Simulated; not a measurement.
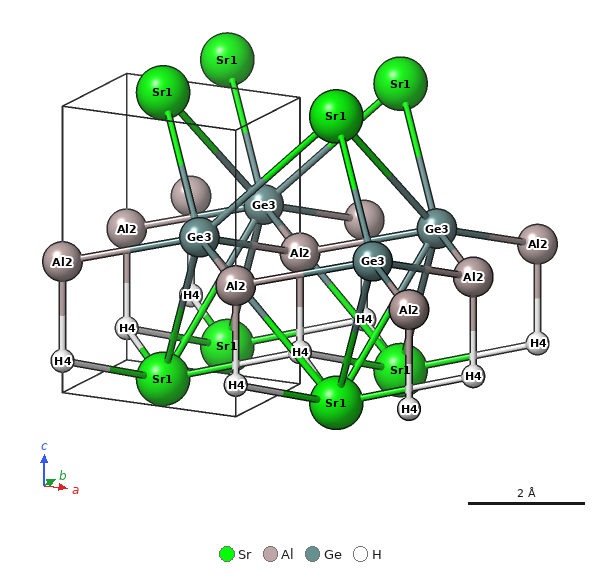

**Figure 1.** The structure (ball-and-stick view of the cell of the calculation, repeated 2 × 2 × 1, seen slightly off an axis; atoms are numbered from 1 in the order of the input).

## Phonon calculation of SrAlGeH (part 1 of 2)

The run: phonon calculation of SrAlGeH (P3m1, 4 atoms in the cell). Method and program: DFT, r2SCAN, PAW with the program's default frozen-core files, scalar-relativistic; harmonic phonons by finite displacements, no spin polarisation.

The structure derives from a Materials Project entry. It belongs to a series of runs on one base structure; here: zone-centre phonons by PAW. Figures and captions count atoms from 1; the log counts them from 0 in places.

The program's output
```
Engine: dft, x86_64-unknown-linux-gnu
Pseudopotentials: kind: paw
Pseudopotential: Sr, paw, valence charge 10, recommended cutoff 500 eV (meta_gga), Sr.paw
Pseudopotential: Al, paw, valence charge 3, recommended cutoff 500 eV (meta_gga), Al.paw
Pseudopotential: Ge, paw, valence charge 14, recommended cutoff 500 eV (meta_gga), Ge.paw
Pseudopotential: H, paw, valence charge 1, recommended cutoff 500 eV (meta_gga), H.paw
Functional definition: r2SCAN
  parameter k0 = 0.174
  parameter k1 = 0.065
  parameter a1 = 4.9479
  exchange = r2scan_x(k0 = k0, k1 = k1, a1 = a1)
  correlation = r2scan_c
Crystal: 4 atoms, lattice volume = 77.696 Å³
Basis set: ecut = 500 eV, 1969 PW (Γ), exchange–correlation on 160×160×200 points (125 copies of the dense FFT grid, shifted against one another)
Bands: 18, of which v1, the nominal top of the filled ones, is band 14 counted from 1 (13 counted from 0)
Symmetry: 6 space group operations
k-points: 34 of 216 (time reversal used)
Non-local potential: Sr, projectors of the file, l = 0: 3, l = 1: 2, l = 2: 2
Non-local potential: Al, projectors of the file, l = 0: 2, l = 1: 2, l = 2: 1
Non-local potential: Ge, projectors of the file, l = 0: 2, l = 1: 2, l = 2: 3, l = 3: 1
Non-local potential: H, projectors of the file, l = 0: 2, l = 1: 1
PAW form: soft (Blöchl's): semilocal exchange-correlation on the pseudo side does not see the compensation charge
PAW frozen core: Sr, regenerated for the run's functional (the file was generated under x = pbe(κ = 0.804, μ = 0.2195149727645171), c = pbe(β = 0.06672455060314922))
PAW frozen core: Al, regenerated for the run's functional (the file was generated under x = pbe(κ = 0.804, μ = 0.2195149727645171), c = pbe(β = 0.06672455060314922))
PAW frozen core: Ge, regenerated for the run's functional (the file was generated under x = pbe(κ = 0.804, μ = 0.2195149727645171), c = pbe(β = 0.06672455060314922))
PAW one-centre angular grid: Sr, 302 points (default); XC on 160 Gauss nodes
PAW one-centre angular grid: Al, 302 points (default); XC on 160 Gauss nodes
PAW one-centre angular grid: Ge, 590 points (default); XC on 160 Gauss nodes
PAW one-centre angular grid: H, 302 points (default); XC on 160 Gauss nodes
Initial density: superposition of atomic densities (neutral atoms: chi_scale 0, normalization atom), corrected by the library's trained network
Initial wavefunctions: pseudopotential atomic-orbital guess
Functional: x = r2scan, c = r2scan; τ floored in thin density (d = 2e-4 eV/Å³)
SCF iter   1: F=—  HF=-8416.775222 eV  |F-HF|=—  |Δ(HF+E_count)|=         —  Δρ=5.08e-3  dr2=3.05e-2  dr2_τ=1.55e-2  ethr=1.77e-3  ⟨swp⟩=5.1  Hψ=2974  notcnv=0  defer=26
preconditioner: auto → Resta (q_TF=auto, 2.302 Å⁻¹)  ε∞=4.0  [insulator: Δε(μ)=1.032 eV  Ē_g=7.647 eV  n_scr=20 (ndim 8)  ℏωp=13.3 eV  f_vac=0.000  ε∞_Penn≈4.0]
SCF iter   2: F=—  HF=-8416.830710 eV  |F-HF|=—  |Δ(HF+E_count)|=   5.55e-2  Δρ=2.86e-3  dr2=8.34e-3  dr2_τ=1.74e-4  ethr=1.09e-4  ⟨swp⟩=2.9  Hψ=1452  notcnv=0  defer=65
SCF iter   3: F=—  HF=-8416.830044 eV  |F-HF|=—  |Δ(HF+E_count)|=   6.66e-4  Δρ=1.34e-3  dr2=1.70e-3  dr2_τ=6.64e-5  ethr=2.98e-5  ⟨swp⟩=3.9  Hψ=1172  notcnv=0  defer=65
SCF iter   4: F=—  HF=-8416.830065 eV  |F-HF|=—  |Δ(HF+E_count)|=   2.13e-5  Δρ=3.10e-4  dr2=7.32e-5  dr2_τ=2.56e-6  ethr=6.06e-6  ⟨swp⟩=3.0  Hψ=918  notcnv=0  defer=64
SCF iter   5: F=—  HF=-8416.830093 eV  |F-HF|=—  |Δ(HF+E_count)|=   2.73e-5  Δρ=8.36e-5  dr2=5.78e-6  dr2_τ=3.78e-7  ethr=2.62e-7  ⟨swp⟩=2.8  Hψ=1033  notcnv=0  defer=64
SCF iter   6: F=—  HF=-8416.830096 eV  |F-HF|=—  |Δ(HF+E_count)|=   3.54e-6  Δρ=1.65e-5  dr2=1.96e-7  dr2_τ=1.58e-8  ethr=2.07e-8  ⟨swp⟩=2.8  Hψ=1082  notcnv=0  defer=32
SCF iter   7: F=—  HF=-8416.830091 eV  |F-HF|=—  |Δ(HF+E_count)|=   5.55e-6  Δρ=2.93e-6  dr2=9.36e-9  dr2_τ=5.26e-10  ethr=7.01e-10  ⟨swp⟩=2.0  Hψ=1054  notcnv=0  defer=18
SCF iter   8: F=—  HF=-8416.830091 eV  |F-HF|=—  |Δ(HF+E_count)|=   6.12e-9  Δρ=7.22e-7  dr2=4.44e-10  dr2_τ=1.60e-11  ethr=3.34e-11  ⟨swp⟩=2.0  Hψ=791  notcnv=0  defer=18
SCF iter   9: F=-8416.830091 eV  HF=-8416.830091 eV  |F-HF|=5.46e-12  |Δ(HF+E_count)|=  2.62e-10  Δρ=1.26e-7  dr2=1.31e-11  dr2_τ=6.18e-13  ethr=1.00e-12  ⟨swp⟩=9.4  Hψ=4119  notcnv=0
SCF 1 converged in 9 iterations: F = -8416.830091 eV  dr2 = 1.31e-11
  greatest PAW one-centre occupation: 0.998 electrons in one spin orbital (limit 2), on the Ge atom at site 2 (counted from 0), in its partial waves of l = 2
Initial density: handed on by an earlier stage of this run
Initial wavefunctions: those handed on with the density
iter 1 solved again at ethr=1.00e-12 eV; its pass at ethr=3.10e-3 eV (dr2=1.31e-11 eV) is discarded
SCF iter   1: F=—  HF=-8416.830091 eV  |F-HF|=—  |Δ(HF+E_count)|=         —  Δρ=1.26e-7  dr2=1.31e-11  dr2_τ=6.23e-13  ethr=1.00e-12  ⟨swp⟩=2.2  Hψ=2772  notcnv=0
preconditioner: auto → Resta (q_TF=auto, 2.302 Å⁻¹)  ε∞=4.1  [insulator: Δε(μ)=1.033 eV  Ē_g=7.600 eV  n_scr=20 (ndim 8)  ℏωp=13.3 eV  f_vac=0.000  ε∞_Penn≈4.1]
SCF iter   2: F=-8416.830091 eV  HF=-8416.830091 eV  |F-HF|=3.64e-12  |Δ(HF+E_count)|=  3.64e-12  Δρ=8.24e-8  dr2=5.82e-12  dr2_τ=9.77e-14  ethr=1.00e-12  ⟨swp⟩=4.0  Hψ=1866  notcnv=0
SCF 2 converged in 2 iterations: F = -8416.830091 eV  dr2 = 5.82e-12
Symmetry: 2 space group operations
k-points: 68 of 216 (time reversal used)
iter 1 solved again at ethr=2.93e-9 eV; its pass at ethr=3.10e-3 eV (dr2=8.20e-7 eV) is discarded
SCF iter   1: F=—  HF=-8416.830084 eV  |F-HF|=—  |Δ(HF+E_count)|=         —  Δρ=4.18e-5  dr2=1.33e-6  dr2_τ=5.32e-8  ethr=2.93e-9  ⟨swp⟩=3.0  Hψ=5712  notcnv=0  defer=69
preconditioner: auto → Resta (q_TF=auto, 2.302 Å⁻¹)  ε∞=4.1  [insulator: Δε(μ)=1.034 eV  Ē_g=7.601 eV  n_scr=20 (ndim 8)  ℏωp=13.3 eV  f_vac=0.000  ε∞_Penn≈4.1]
SCF iter   2: F=—  HF=-8416.830084 eV  |F-HF|=—  |Δ(HF+E_count)|=   1.49e-7  Δρ=2.49e-5  dr2=4.80e-7  dr2_τ=7.40e-9  ethr=2.93e-9  ⟨swp⟩=2.0  Hψ=1493  notcnv=0  defer=69
SCF iter   3: F=—  HF=-8416.830084 eV  |F-HF|=—  |Δ(HF+E_count)|=   1.30e-7  Δρ=3.00e-6  dr2=7.35e-9  dr2_τ=1.75e-10  ethr=1.71e-9  ⟨swp⟩=2.0  Hψ=1500  notcnv=0  defer=69
SCF iter   4: F=—  HF=-8416.830084 eV  |F-HF|=—  |Δ(HF+E_count)|=   8.87e-9  Δρ=8.42e-7  dr2=5.03e-10  dr2_τ=2.27e-11  ethr=2.62e-11  ⟨swp⟩=2.0  Hψ=2094  notcnv=0  defer=69
SCF iter   5: F=—  HF=-8416.830084 eV  |F-HF|=—  |Δ(HF+E_count)|=  1.42e-10  Δρ=3.84e-7  dr2=9.00e-11  dr2_τ=2.64e-12  ethr=1.79e-12  ⟨swp⟩=2.0  Hψ=2108  notcnv=0  defer=69
SCF iter   6: F=—  HF=-8416.830084 eV  |F-HF|=—  |Δ(HF+E_count)|=  6.55e-11  Δρ=1.10e-7  dr2=9.43e-12  dr2_τ=2.79e-13  ethr=1.00e-12  ⟨swp⟩=2.0  Hψ=2036  notcnv=0  defer=69
SCF iter   7: F=-8416.830084 eV  HF=-8416.830084 eV  |F-HF|=3.64e-12  |Δ(HF+E_count)|=    0.00e0  Δρ=2.74e-8  dr2=7.11e-13  dr2_τ=6.35e-14  ethr=1.00e-12  ⟨swp⟩=6.0  Hψ=5638  notcnv=0
SCF 3 converged in 7 iterations: F = -8416.830084 eV  dr2 = 7.11e-13
iter 1 solved again at ethr=1.82e-12 eV; its pass at ethr=3.10e-3 eV (dr2=5.11e-10 eV) is discarded
SCF iter   1: F=—  HF=-8416.830074 eV  |F-HF|=—  |Δ(HF+E_count)|=         —  Δρ=1.46e-6  dr2=4.84e-10  dr2_τ=1.01e-10  ethr=1.82e-12  ⟨swp⟩=2.2  Hψ=6081  notcnv=0  defer=69
SCF iter   2: F=—  HF=-8416.830074 eV  |F-HF|=—  |Δ(HF+E_count)|=  4.18e-11  Δρ=7.71e-7  dr2=1.47e-10  dr2_τ=2.13e-11  ethr=1.73e-12  ⟨swp⟩=1.9  Hψ=1328  notcnv=0  defer=69
SCF iter   3: F=-8416.830074 eV  HF=-8416.830074 eV  |F-HF|=0.00e0  |Δ(HF+E_count)|=  1.67e-10  Δρ=6.77e-8  dr2=3.62e-12  dr2_τ=5.85e-14  ethr=1.00e-12  ⟨swp⟩=5.8  Hψ=6306  notcnv=0
SCF 4 converged in 3 iterations: F = -8416.830074 eV  dr2 = 3.62e-12
iter 1 solved again at ethr=1.38e-8 eV; its pass at ethr=3.10e-3 eV (dr2=3.85e-6 eV) is discarded
SCF iter   1: F=—  HF=-8416.830069 eV  |F-HF|=—  |Δ(HF+E_count)|=         —  Δρ=6.19e-5  dr2=4.51e-6  dr2_τ=9.38e-8  ethr=1.38e-8  ⟨swp⟩=2.1  Hψ=5515  notcnv=0  defer=68
preconditioner: auto → Resta (q_TF=auto, 2.302 Å⁻¹)  ε∞=4.1  [insulator: Δε(μ)=1.028 eV  Ē_g=7.600 eV  n_scr=20 (ndim 8)  ℏωp=13.3 eV  f_vac=0.000  ε∞_Penn≈4.1]
SCF iter   2: F=—  HF=-8416.830067 eV  |F-HF|=—  |Δ(HF+E_count)|=   1.59e-6  Δρ=3.43e-5  dr2=1.28e-6  dr2_τ=9.10e-9  ethr=1.38e-8  ⟨swp⟩=1.6  Hψ=1315  notcnv=0  defer=68
SCF iter   3: F=—  HF=-8416.830065 eV  |F-HF|=—  |Δ(HF+E_count)|=   1.96e-6  Δρ=4.34e-6  dr2=1.53e-8  dr2_τ=2.72e-10  ethr=4.58e-9  ⟨swp⟩=2.0  Hψ=1560  notcnv=0  defer=18
SCF iter   4: F=—  HF=-8416.830065 eV  |F-HF|=—  |Δ(HF+E_count)|=   1.01e-8  Δρ=1.20e-6  dr2=1.23e-9  dr2_τ=4.01e-11  ethr=5.46e-11  ⟨swp⟩=3.0  Hψ=2146  notcnv=0  defer=18
SCF iter   5: F=—  HF=-8416.830065 eV  |F-HF|=—  |Δ(HF+E_count)|=  5.78e-10  Δρ=5.72e-7  dr2=2.14e-10  dr2_τ=4.12e-12  ethr=4.38e-12  ⟨swp⟩=2.0  Hψ=2108  notcnv=0  defer=18
SCF iter   6: F=—  HF=-8416.830065 eV  |F-HF|=—  |Δ(HF+E_count)|=  1.66e-10  Δρ=1.81e-7  dr2=2.36e-11  dr2_τ=9.26e-13  ethr=1.00e-12  ⟨swp⟩=2.0  Hψ=2108  notcnv=0  defer=18
SCF iter   7: F=-8416.830065 eV  HF=-8416.830065 eV  |F-HF|=1.82e-12  |Δ(HF+E_count)|=  1.46e-11  Δρ=3.84e-8  dr2=1.30e-12  dr2_τ=2.37e-13  ethr=1.00e-12  ⟨swp⟩=6.2  Hψ=5830  notcnv=0
SCF 5 converged in 7 iterations: F = -8416.830065 eV  dr2 = 1.30e-12
iter 1 solved again at ethr=1.00e-12 eV; its pass at ethr=3.10e-3 eV (dr2=1.18e-10 eV) is discarded
SCF iter   1: F=—  HF=-8416.830058 eV  |F-HF|=—  |Δ(HF+E_count)|=         —  Δρ=4.12e-7  dr2=9.59e-11  dr2_τ=5.14e-11  ethr=1.00e-12  ⟨swp⟩=3.0  Hψ=6308  notcnv=0  defer=68
preconditioner: auto → Resta (q_TF=auto, 2.302 Å⁻¹)  ε∞=4.1  [insulator: Δε(μ)=1.036 eV  Ē_g=7.600 eV  n_scr=20 (ndim 8)  ℏωp=13.3 eV  f_vac=0.000  ε∞_Penn≈4.1]
SCF iter   2: F=—  HF=-8416.830058 eV  |F-HF|=—  |Δ(HF+E_count)|=  1.27e-10  Δρ=2.57e-7  dr2=3.83e-11  dr2_τ=1.52e-12  ethr=1.00e-12  ⟨swp⟩=1.0  Hψ=1224  notcnv=0  defer=68
SCF iter   3: F=-8416.830058 eV  HF=-8416.830058 eV  |F-HF|=1.82e-12  |Δ(HF+E_count)|=  3.64e-11  Δρ=5.91e-8  dr2=2.55e-12  dr2_τ=4.05e-14  ethr=1.00e-12  ⟨swp⟩=5.8  Hψ=6028  notcnv=0
SCF 6 converged in 3 iterations: F = -8416.830058 eV  dr2 = 2.55e-12
iter 1 solved again at ethr=7.98e-8 eV; its pass at ethr=3.10e-3 eV (dr2=2.24e-5 eV) is discarded
```

The r2SCAN phonon run behind this needed 1.8 min of wall time on one thread of Intel Xeon Platinum 8488C (Sapphire Rapids), with a peak memory of 0.76 GiB. The command was `dft run input.yaml --threads 1 --pin off --max-ram 3072MiB --backend cpu --events-out ev --progress --plain --runs-dir out`. The host was shared, and the program was a development build.
